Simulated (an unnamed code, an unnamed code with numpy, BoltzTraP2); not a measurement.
# Carriers in RbGdS2, part 2 of 3

How do electrons and holes move in RbGdS2? Find the band edges, their curvature and the transport coefficients against doping.

unnamed code; DFT PBEsol+U, scalar-relativistic, plane waves, PAW.

So far, gap on the ground-state mesh (eV): step 2 (a first look on a coarse mesh) 1.91; step 3 (the cell as tabulated) 1.97.

## (4) Band mesh and path

A mesh of 18×18×18 points at fixed density shows where the extrema lie and feeds the interpolation.

Input file input.yaml:

```yaml
crystal:
  lattice:
    - [2.0550001704, 1.1864549016, 7.633333]
    - [-2.0550001704, 1.1864549016, 7.633333]
    - [0.0, -2.3729098032, 7.633333]
  atoms:
    - { symbol: Rb, position: [1.0, 0.0, 0.0] }
    - { symbol: Gd, position: [0.5, 0.5, 0.5], spin: 7.68 }
    - { symbol: S, position: [0.230982045, 0.230982045, 0.230982045] }
    - { symbol: S, position: [0.769017955, 0.769017955, 0.769017955] }
kpoints:
  mp_grid: { grid: [9, 9, 9] }
  band_path:
    path:
      - [[0.0, 0.0, 0.0], [0.5, 0.5, 0.5], [0.81722752, 0.18277248, 0.5]]
      - [[0.5, -0.18277248, 0.18277248], [0.5, 0.0, 0.0], [0.0, 0.0, 0.0], [0.34138624, -0.34138624, 0.0]]
      - [[0.65861376, 0.0, 0.34138624], [0.5, 0.0, 0.5], [0.0, 0.0, 0.0]]
    npoints: 8
hamiltonian:
  xc: pbesol
  hubbard: { sites: [{ species: Gd, l: f, u_eff: 6.0 }] }
scf:
  occupations: { method: gaussian, width: 0.01 }
  n_extra_bands: 10
output:
  eigenvalues: true
  populations: true
  boltztrap: { nscf_kmesh: [18, 18, 18] }
magnetization:
  spin_polarized: true
checkpoint:
  read: start.run
  write: ck
  compress: false
  write_wavefunctions: false
  write_every: 100000
```

Started as:

```bash
dft run input.yaml --threads 2 --pin off --max-ram 5120MiB --backend cpu --events-out ev --progress --plain --runs-dir out
```

Numbers of over 12 decimals in the logs are rounded to 6 here.

What it wrote:

```text
Warning: checkpoint.read: basis.xc_grid differs: saved 2, current 1 (points along each axis for each point of the dense box; where the key is left out runs that use forces, runs that use the stress, dielectric runs by a finite field, finite-displacement phonons, runs of phonons.displacement_patterns under a GGA or a meta-GGA, phonons by method: dfpt, dielectric runs by the response, runs on support functions, runs on [...]
[...]
Crystal: 4 atoms, lattice volume = 111.668 Å³
Basis set: ecut = 420 eV, 2197 PW (Γ), FFT grids on a1−a3, a2−a3, a3
Bands: 30, of which v1, the nominal top of the filled ones, is band 20 counted from 1 (19 counted from 0)
Symmetry: 12 space group operations
[...]
k-points: 85 of 729
[...]
SCF iter   1: F=—  HF=-14222.088852 eV  |F-HF|=—  |Δ(HF+E_count)|=         —  Δρ=4.32e-7 (↑4.22e-7 ↓4.32e-7)  dr2=4.32e-10  dr2_m=1.65e-11  M=7.000 μB ∫|m|=7.184 μB  β_m=0.30  ethr=1.00e-7  ⟨swp⟩=4.1  Hψ=40548  notcnv=0
eigensolver tolerance schedule: the retry pair's looser diagonalisation over-reported the residual by 90491.26 of it (diagonalisation noise at an unbounded share of the residual, at the tolerance the schedule requests for it); recorded, not acted on — ethr = c·dr2/N_el stays at c = 1.0e-1
[...]
SCF iter   2: F=-14222.088852 eV  HF=-14222.088852 eV  |F-HF|=1.82e-10  |Δ(HF+E_count)|=  3.53e-10  Δρ=2.56e-7 (↑2.47e-7 ↓2.56e-7)  dr2=2.19e-10  dr2_m=3.74e-12  M=7.000 μB ∫|m|=7.184 μB  ethr=1.11e-12  ⟨swp⟩=6.9  Hψ=22807  notcnv=0
SCF 1 converged in 2 iterations: F = -14222.088852 eV  dr2 = 2.19e-10
[...]
NSCF: frozen V_eff on 59 k-points
[...]
SCF converged after 2 iterations
Magnetization: 7.0000 μB (23.0000 up, 16.0000 down)
Absolute magnetization: 7.1843 μB (∫|ρ↑−ρ↓|, with the PAW one-centre terms)
[...]
Per-site moments (μB) at R_I (Å): [(-0.00157418, 1.375816), (6.983362, 1.152043), (-0.037827, 1.152043), (-0.037827, 1.152043)]
Free energy (F): -14222.088852 eV
[...]
Internal energy: -14222.088852 eV  (E = F + TS)
E sigma→0 (E₀):  -14222.088852 eV
Fermi energy:    7.368018 eV
[...]
--- Band table (eV; the first three rows and the last of 170) ---
  k-point 0 ↑: bands = [... 16 lower, -0.4196, 3.4304, 4.5390, 4.5390, 6.1511, 6.3840, 6.3840, 9.4411, ... 6 higher]
  k-point 1 ↑: bands = [... 16 lower, -0.4256, 3.5773, 4.4672, 4.5964, 5.8490, 6.1621, 6.2223, 9.3610, ... 6 higher]
  k-point 2 ↑: bands = [... 16 lower, -0.4363, 3.8758, 4.3362, 4.7262, 4.9906, 5.9130, 6.0956, 9.1143, ... 6 higher]
  k-point 84 ↓: bands = [... 16 lower, 9.7296, 10.3198, 10.3874, 10.6223, 10.7174, 10.7290, 10.7503, 10.8436, ... 6 higher]
Occupation matrices written to <dir>
--- Löwdin populations: 4 sites ---
  site symbol       q [e]    m [muB]
     0     Rb      8.2488    -0.0017
     1     Gd     17.3794     7.0867
     2      S      6.6220    -0.0455
     3      S      6.6220    -0.0455
  spilling = 0.003279 (of n_electrons = 39.000000)
```

It took 91 s on 2 threads of Intel Xeon Platinum 8259CL at 2.50GHz (Skylake/Cascade Lake), shared host; peak memory 2.4 GiB.

This step gave:

| Property | Result |
| --- | --- |
| free energy | -14222.0889 eV |

The electronic bands at the labelled points (eV, zero at the Fermi level of the run; # counts the bands kept):

```csv
point,up #4,up #5,up #6,up #7,down #4,down #5,down #6,down #7
Γ,-1.22,-0.98,-0.98,2.07,-1.42,-1.17,-1.17,2.27
T,-2.02,-1.08,-1.08,2.12,-2.19,-1.26,-1.26,2.81
H2,-2.26,-2.25,-2.05,2.25,-2.23,-2.22,-2.00,2.57
jump to H0,-2.26,-2.25,-2.05,2.25,-2.23,-2.22,-2.00,2.57
L,-2.36,-2.03,-1.75,1.37,-2.27,-2.08,-1.79,1.85
Γ,-1.22,-0.98,-0.98,2.07,-1.42,-1.17,-1.17,2.27
S0,-2.28,-2.25,-2.04,2.27,-2.24,-2.21,-1.99,2.59
jump to S2,-2.28,-2.25,-2.04,2.27,-2.24,-2.21,-1.99,2.59
F,-2.60,-1.63,-1.61,0.95,-2.50,-1.68,-1.67,1.32
Γ,-1.22,-0.98,-0.98,2.07,-1.42,-1.17,-1.17,2.27
```

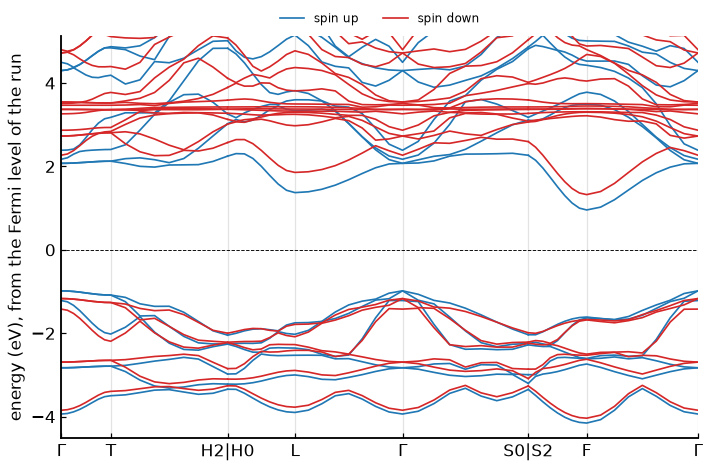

Electronic bands along the path; the two colours are the two spins.

No band crosses the Fermi level on this path.

## (5) Curvature at the band edges

The curvature is taken from levels at small steps around each extremum, in 13 directions and at two step lengths.

input.yaml, the sections that differ from step 4:

```yaml
kpoints:
  mp_grid: { grid: [9, 9, 9] }
output:
  eigenvalues: true
  populations: true
  eigenstates:
    kpoints:
      - [0.0, -0.5, -0.5]
      - [0.002616507, -0.502616507, -0.5]
      - [0.001510641, -0.498489359, -0.503021283]
      - [0.009719061, -0.490280939, -0.490280939]
      - [0.002918335, -0.500781965, -0.502136369]
      - [0.000781965, -0.502918335, -0.497863631]
      - [0.008722564, -0.494977736, -0.493127586]
      - [-0.005022264, -0.508722564, -0.506872414]
      [... 98 more points cut here ...]
# crystal, hamiltonian, scf, magnetization, checkpoint: as in step 4
```

What it wrote:

```text
[...]
Crystal: 4 atoms, lattice volume = 111.668 Å³
Basis set: ecut = 420 eV, 2197 PW (Γ), FFT grids on a1−a3, a2−a3, a3
Bands: 30, of which v1, the nominal top of the filled ones, is band 20 counted from 1 (19 counted from 0)
Symmetry: 12 space group operations
[...]
k-points: 85 of 729
[...]
SCF iter   2: F=-14222.088852 eV  HF=-14222.088852 eV  |F-HF|=1.82e-10  |Δ(HF+E_count)|=  3.53e-10  Δρ=2.56e-7 (↑2.47e-7 ↓2.56e-7)  dr2=2.19e-10  dr2_m=3.74e-12  M=7.000 μB ∫|m|=7.184 μB  ethr=1.11e-12  ⟨swp⟩=6.9  Hψ=22807  notcnv=0
SCF 1 converged in 2 iterations: F = -14222.088852 eV  dr2 = 2.19e-10
[...]
SCF converged after 2 iterations
Magnetization: 7.0000 μB (23.0000 up, 16.0000 down)
Absolute magnetization: 7.1843 μB (∫|ρ↑−ρ↓|, with the PAW one-centre terms)
[...]
Per-site moments (μB) at R_I (Å): [(-0.00157418, 1.375816), (6.983362, 1.152043), (-0.037827, 1.152043), (-0.037827, 1.152043)]
Free energy (F): -14222.088852 eV
[...]
Internal energy: -14222.088852 eV  (E = F + TS)
E sigma→0 (E₀):  -14222.088852 eV
Fermi energy:    7.368018 eV
[...]
--- Band table (eV; the first three rows and the last of 170) ---
  k-point 0 ↑: bands = [... 16 lower, -0.4196, 3.4304, 4.5390, 4.5390, 6.1511, 6.3840, 6.3840, 9.4411, ... 6 higher]
  k-point 1 ↑: bands = [... 16 lower, -0.4256, 3.5773, 4.4672, 4.5964, 5.8490, 6.1621, 6.2223, 9.3610, ... 6 higher]
  k-point 2 ↑: bands = [... 16 lower, -0.4363, 3.8758, 4.3362, 4.7262, 4.9906, 5.9130, 6.0956, 9.1143, ... 6 higher]
  k-point 84 ↓: bands = [... 16 lower, 9.7296, 10.3198, 10.3874, 10.6223, 10.7174, 10.7290, 10.7503, 10.8436, ... 6 higher]
Occupation matrices written to <dir>
--- Löwdin populations: 4 sites ---
  site symbol       q [e]    m [muB]
     0     Rb      8.2488    -0.0017
     1     Gd     17.3794     7.0867
     2      S      6.6220    -0.0455
     3      S      6.6220    -0.0455
  spilling = 0.003279 (of n_electrons = 39.000000)
```

It took 26 s on 2 threads; peak memory 0.87 GiB; 50 s of CPU time.

Numbers from this step:

```yaml
gap: 1.939 eV
least_direct_gap_at_the_extrema: 2.567 eV
```

Principal masses from central differences at 0.008 and 0.03 1/Å; none where several bands meet, where no mass tensor could be fitted or where the gap at the point is too small for a parabola. Band extrema:

```csv
band,point,k1,k2,k3,valleys in the zone,degeneracy,E - E_VBM (eV),direct gap there (eV),m1 (m_e),m2 (m_e),m3 (m_e),DOS mass of one valley (m_e),conductivity mass (m_e),non-parabolicity (1/eV)
conduction,F,0,-0.5,-0.5,3,1,1.939,2.567,0.312,0.535,1.75,0.663,0.531,-
valence,Γ,0,0,0,1,2,0,3.057,-,-,-,-,-,-
```

Cartesian directions of the cell. Directional masses, by row:

```csv
band,point,branch from the edge,offset from the edge (eV),m along 100 (m_e),m along 010 (m_e),m along 001 (m_e),m along 110 (m_e),m along 101 (m_e),m along 011 (m_e),m along 111 (m_e)
conduction,F,1,0,0.643,0.376,0.697,0.868,1.03,0.574,1.45
valence,Γ,1,0,0.769,0.77,2.58,0.77,1.21,0.986,1.14
valence,Γ,2,0,0.226,0.226,2.58,0.226,0.412,0.447,0.312
```

Band alignment, in eV, zero at the valence-band maximum:

```csv
,energy (eV)
conduction F,1.94
valence Γ,0.00
valence Γ,0.00
```

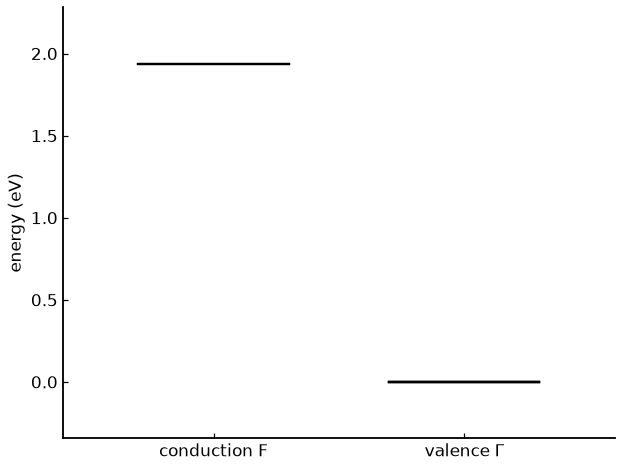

Band alignment.

The refined gap is 1.939 eV, 29 meV under the value on the ground-state mesh, which misses an extremum. Spin–orbit coupling is left out, and with these heavy atoms it can move the edges and change the masses.

## (6) Boltzmann transport at constant relaxation time

Boltzmann transport with one relaxation time: doping only moves the chemical potential, and τ drops out of the Seebeck and Hall coefficients.

This step: DFT PBEsol+U, scalar-relativistic, plane waves, PAW (unnamed code with numpy post-processing).

This step gave:

```yaml
hole_density_of_states_mass_at_300_k: 0.965 m_e, all valleys
electron_density_of_states_mass_at_300_k: 0.888 m_e, all valleys; rough where light
gap_used: 1.939 eV
```

Rigid bands, constant relaxation time; rows that the mesh does not resolve are left out; y agrees with x. Transport, by row, the first 40 of 48 rows:

```csv
T (K),"doping (cm^-3, + holes)",mu - E_VBM (eV),S x (uV/K),S z (uV/K),sigma/tau x (1/(Ω m s)),sigma/tau z (1/(Ω m s)),kappa_e/tau x (W/(m K s)),kappa_e/tau z (W/(m K s)),S² sigma/tau x (W/(m K² s)),S² sigma/tau z (W/(m K² s)),"R_H, B along z (cm³/C)",Lorenz number (1e-8 V²/K²),conductivity mass (m_e),minority/majority carriers,mean S with tau ~ 1/DOS (uV/K)
300,-1.00e21,2.295,-35,-21.3,4.84e19,2.33e19,3.60e14,1.66e14,5.91e10,1.06e10,-0.00418,2.46,0.704,6.70e-41,1.4
300,-3.00e20,2.11,-62.5,-55.8,1.59e19,9.66e18,1.10e14,6.46e13,6.23e10,3.01e10,-0.0146,2.29,0.611,2.80e-37,-35.5
300,-1.00e20,2.018,-114,-109.7,5.53e18,3.56e18,3.53e13,2.19e13,7.19e10,4.28e10,-0.0446,2.11,0.578,2.90e-35,-77.7
300,-3.00e19,1.961,-196,-192.4,1.69e18,1.11e18,9.99e12,6.32e12,6.51e10,4.11e10,-0.149,1.95,0.564,9.10e-34,-152.2
300,-1.00e19,1.924,-283.4,-280.1,5.68e17,3.75e17,3.24e12,2.06e12,4.56e10,2.94e10,-0.448,1.88,0.559,1.10e-32,-236
300,-3.00e18,1.89,-384.4,-381.3,1.71e17,1.13e17,9.60e11,6.11e11,2.53e10,1.64e10,-1.49,1.86,0.558,1.40e-31,-335.5
300,-1.00e18,1.861,-478.3,-475.2,5.70e16,3.77e16,3.19e11,2.03e11,1.30e10,8.51e9,-4.49,1.85,0.557,1.30e-30,-428.9
300,-1.00e17,1.801,-676.4,-673.3,5.70e15,3.77e15,3.19e10,2.03e10,2.61e9,1.71e9,-44.9,1.85,0.557,1.30e-28,-626.7
300,1.00e17,0.1414,692.7,656,5.14e15,7.02e14,2.95e10,3.19e9,2.46e9,3.02e8,88.6,1.89,0.77,1.30e-28,623.1
300,1.00e18,0.0816,494.7,457.9,5.13e16,6.99e15,2.95e11,3.19e10,1.26e10,1.46e9,8.84,1.89,0.771,1.30e-30,425.2
300,3.00e18,0.0525,401,363.9,1.54e17,2.08e16,8.85e11,9.57e10,2.47e10,2.75e9,2.94,1.9,0.773,1.40e-31,331.7
300,1.00e19,0.019,300.4,262.7,5.08e17,6.70e16,2.95e12,3.19e11,4.59e10,4.63e9,0.87,1.91,0.78,1.20e-32,231.8
300,3.00e19,-0.0157,214.1,175.1,1.49e18,1.84e17,8.82e12,9.62e11,6.85e10,5.64e9,0.281,1.95,0.799,1.00e-33,147.6
300,1.00e20,-0.0654,132.7,95.6,4.68e18,4.64e17,2.83e13,3.35e12,8.24e10,4.24e9,0.0801,2.04,0.861,4.40e-35,75.8
300,3.00e20,-0.1341,72.6,108.7,1.22e19,8.72e17,7.96e13,1.23e13,6.43e10,1.03e10,0.0265,2.27,1.01,1.00e-36,29.8
300,1.00e21,-0.2376,55.4,124.5,2.68e19,5.76e18,2.09e14,3.33e13,8.23e10,8.92e10,0.00921,2.54,1.42,5.70e-39,-25.8
600,-1.00e21,2.281,-70.9,-46.8,4.78e19,2.22e19,6.98e14,3.00e14,2.41e11,4.86e10,-0.00418,2.4,0.717,6.10e-21,-14.7
600,-3.00e20,2.096,-118.1,-102.9,1.56e19,9.05e18,2.07e14,1.05e14,2.18e11,9.58e10,-0.0145,2.14,0.629,7.40e-19,-69.9
600,-1.00e20,1.991,-189.7,-178.1,5.38e18,3.30e18,6.58e13,3.55e13,1.94e11,1.05e11,-0.0442,1.98,0.601,1.70e-17,-138.6
600,-3.00e19,1.91,-283.9,-273.7,1.64e18,1.02e18,1.92e13,1.06e13,1.32e11,7.67e10,-0.148,1.9,0.59,2.70e-16,-230.3
600,-1.00e19,1.848,-375.7,-365.8,5.48e17,3.45e17,6.33e12,3.51e12,7.73e10,4.61e10,-0.444,1.87,0.587,2.70e-15,-321.1
600,-3.00e18,1.783,-478.4,-468.7,1.64e17,1.04e17,1.89e12,1.05e12,3.76e10,2.28e10,-1.48,1.86,0.586,3.10e-14,-423.4
600,-1.00e18,1.726,-572.8,-563.1,5.49e16,3.46e16,6.30e11,3.50e11,1.80e10,1.10e10,-4.45,1.86,0.586,2.80e-13,-517.6
600,-1.00e17,1.607,-771.1,-761.4,5.49e15,3.46e15,6.30e10,3.50e10,3.26e9,2.01e9,-44.5,1.86,0.586,2.80e-11,-715.9
600,1.00e17,0.3507,805.6,835.9,4.09e15,4.92e14,4.85e10,1.09e10,2.65e9,3.43e8,88.5,2.08,0.976,2.80e-11,723.1
600,1.00e18,0.2315,607.4,637.8,4.08e16,4.91e15,4.85e11,1.09e11,1.51e10,2.00e9,8.85,2.08,0.976,2.80e-13,524.9
600,3.00e18,0.1743,513,544,1.22e17,1.47e16,1.45e12,3.26e11,3.22e10,4.35e9,2.95,2.08,0.978,3.10e-14,430.6
600,1.00e19,0.111,410.4,443.3,4.06e17,4.85e16,4.84e12,1.08e12,6.83e10,9.54e9,0.883,2.09,0.983,2.70e-15,328
600,3.00e19,0.0512,318.8,357,1.20e18,1.42e17,1.44e13,3.22e12,1.22e11,1.81e10,0.294,2.11,0.999,2.90e-16,236.7
600,1.00e20,-0.0208,224.8,280.4,3.80e18,4.48e17,4.74e13,1.02e13,1.92e11,3.52e10,0.0878,2.18,1.05,2.10e-17,143.1
600,3.00e20,-0.0998,153.6,239.9,1.00e19,1.31e18,1.36e14,2.53e13,2.37e11,7.54e10,0.0298,2.31,1.18,1.50e-18,67.9
600,1.00e21,-0.208,108,172.8,2.50e19,5.37e18,3.68e14,6.00e13,2.91e11,1.60e11,0.00957,2.4,1.53,5.70e-20,2.9
900,-1.00e21,2.261,-103.9,-73.5,4.70e19,2.10e19,9.81e14,3.94e14,5.08e11,1.13e11,-0.00417,2.28,0.735,4.90e-14,-36
900,-3.00e20,2.068,-166,-141.5,1.52e19,8.24e18,3.00e14,1.33e14,4.19e11,1.65e11,-0.0144,2.11,0.657,2.00e-12,-101.3
900,-1.00e20,1.945,-245.1,-224,5.20e18,2.99e18,9.77e13,4.49e13,3.12e11,1.50e11,-0.0437,1.99,0.631,2.90e-11,-180.9
900,-3.00e19,1.838,-342.8,-323.1,1.58e18,9.25e17,2.89e13,1.35e13,1.85e11,9.65e10,-0.146,1.94,0.622,3.80e-10,-278.3
900,-1.00e19,1.748,-435.7,-416.4,5.27e17,3.11e17,9.60e12,4.50e12,1.00e11,5.39e10,-0.439,1.93,0.619,3.60e-9,-371
900,-3.00e18,1.654,-538.8,-519.6,1.58e17,9.36e16,2.87e12,1.35e12,4.60e10,2.53e10,-1.47,1.92,0.618,4.10e-8,-474.1
900,-1.00e18,1.568,-633.3,-614.2,5.28e16,3.12e16,9.58e11,4.49e11,2.12e10,1.18e10,-4.4,1.92,0.618,3.70e-7,-568.5
900,-1.00e17,1.389,-831.6,-812.5,5.28e15,3.12e15,9.65e10,4.51e10,3.65e9,2.06e9,-44,1.93,0.618,3.70e-5,-766.8
```

Mean of the diagonal. Table of Seebeck coefficient by p-type doping:

```csv
p-type doping (cm^-3),300 K (μV/K),600 K (μV/K),900 K (μV/K)
1.0e17,680,816,914
1.0e18,482,618,716
3.0e18,389,523,622
1.0e19,288,421,519
3.0e19,201,332,426
1.0e20,120,243,329
3.0e20,84.7,182,248
1.0e21,78.4,130,174
```

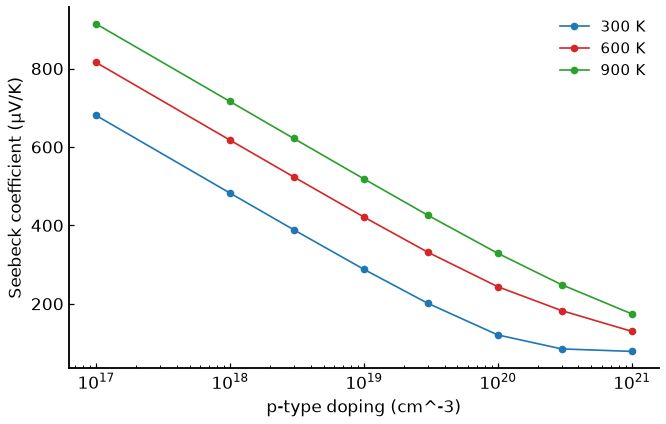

Seebeck coefficient against p-type doping.

The density of states by energy, zero at the valence-band maximum; read off at these points:

```csv
energy (eV),density of states (states/eV/cell)
-1.40,9.41
-1.26,5.79
-1.20,5.08
-1.00,3.44
-0.80,6.37
-0.76,6.51
-0.60,4.22
-0.40,4.38
-0.20,0.605
0.00,0.022
0.20,0
0.40,0
0.60,0
0.80,0
1.00,0
1.20,0
1.40,0
1.60,0
1.80,0
2.00,0.159
2.20,0.411
2.40,0.958
2.60,1.25
2.80,1.63
3.00,2.25
3.20,2.44
3.24,2.61
3.40,2.05
```

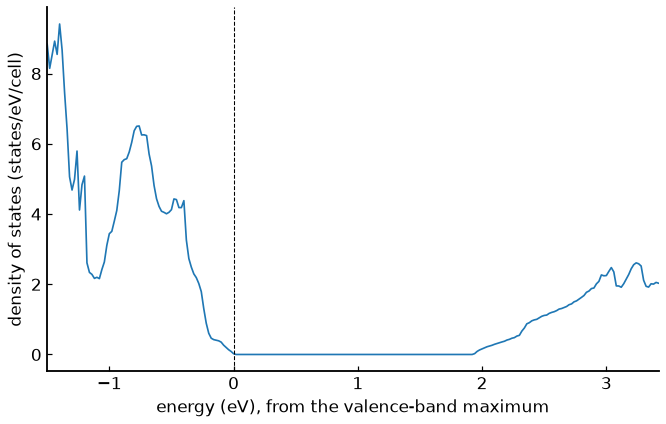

Density of states against energy.

Settings: bands on 18×18×18 points, 3227 star functions (5 a point), sums on 120×120×120; no shift of the gap.

(Part 2 of 3 ends here.)

[Launcher and loader lines and one remark on files are left out of these logs.]

[Logs are printed without paths, hosts, clocks, repeated set-up lines and the standing remarks that a program may print on its own settings, such as how far it seeks lower states.]

[Hosts, paths, dates, database ids (printed as entryN), source tags and the programs' standing remarks are cut or masked in the printed files.]
